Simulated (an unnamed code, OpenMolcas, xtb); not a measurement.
## Redistribution: CHBrF2 + CH2ClF → CHF3 + CH2BrCl

Species: CHBrF2 (bromodifluoromethane) `FC(F)Br`, singlet; CH2ClF (chlorofluoromethane) `FCCl`, singlet; CHF3 `FC(F)F`, singlet; CH2BrCl `ClCBr`, singlet. The partners trade Br for F; both sit on C, so the bond types are kept.

Shapes, held fixed at every level: PBE0-D4/def2-TZVP. Programs: unnamed code, OpenMolcas 26.06, xtb 6.7.1. The zero-point and thermal change to 298 K, harmonic and unscaled (PBE0-D4/def2-TZVP), is +0.3 kJ/mol.

**What was measured.** Tabulated heats of formation (Active Thermochemical Tables): CHBrF2 -424.2; CH2ClF -263.7; CHF3 -695.9; CH2BrCl -44.7 kJ/mol, which give ΔH(298 K) = -52.6 kJ/mol.

```
                             level                   kind  ΔH (kJ/mol)  computed − measured
                          GFN2-xTB         semi-empirical        -29.9                +22.7
                  SPW92/def2-TZVPP                    LDA        -44.8                 +7.8
B3LYP/6-31G* (Cartesian functions)          global hybrid        -51.6                 +1.0
             r2SCAN0-D4/def2-TZVPP          global hybrid        -51.2                 +1.4
                      MP2/def2-SVP    perturbation theory        -66.4                -13.8
                    MP2/def2-TZVPP    perturbation theory        -58.1                 -5.5
                  CCSD(T)/def2-SVP  coupled cluster or CI        -62.0                 -9.3
                     CCSD/def2-SVP  coupled cluster or CI        -62.7                -10.1
                CCSD(T)/def2-TZVPP  coupled cluster or CI        -54.3                 -1.7
```

Nearest: B3LYP/6-31G* (Cartesian functions) (+1.0); farthest: GFN2-xTB (+22.7). 6 of 9 levels lie within 10 kJ/mol. Relativity is left out for Br. Outer-core shells of Br are correlated, in sets that cover them unevenly.

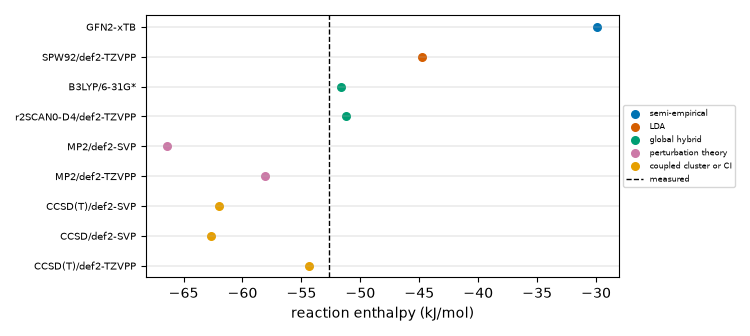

The values of the table, level by level.

Cost: timed runs behind this, on various AMD EPYC, Arm Neoverse and Intel Xeon processors. Among them: r2SCAN0-D4/def2-TZVPP single point in the unnamed code (4 runs, 5 atoms), 1.2 to 2.6 s each on 4 threads; PBE0-D4/def2-TZVP vibrational analysis in the unnamed code (4 runs, 5 atoms), 9.5 to 22 s each on 4 threads. The times give a sense of scale, and aren't a controlled comparison. The hosts were shared, and the unnamed code was a development build.
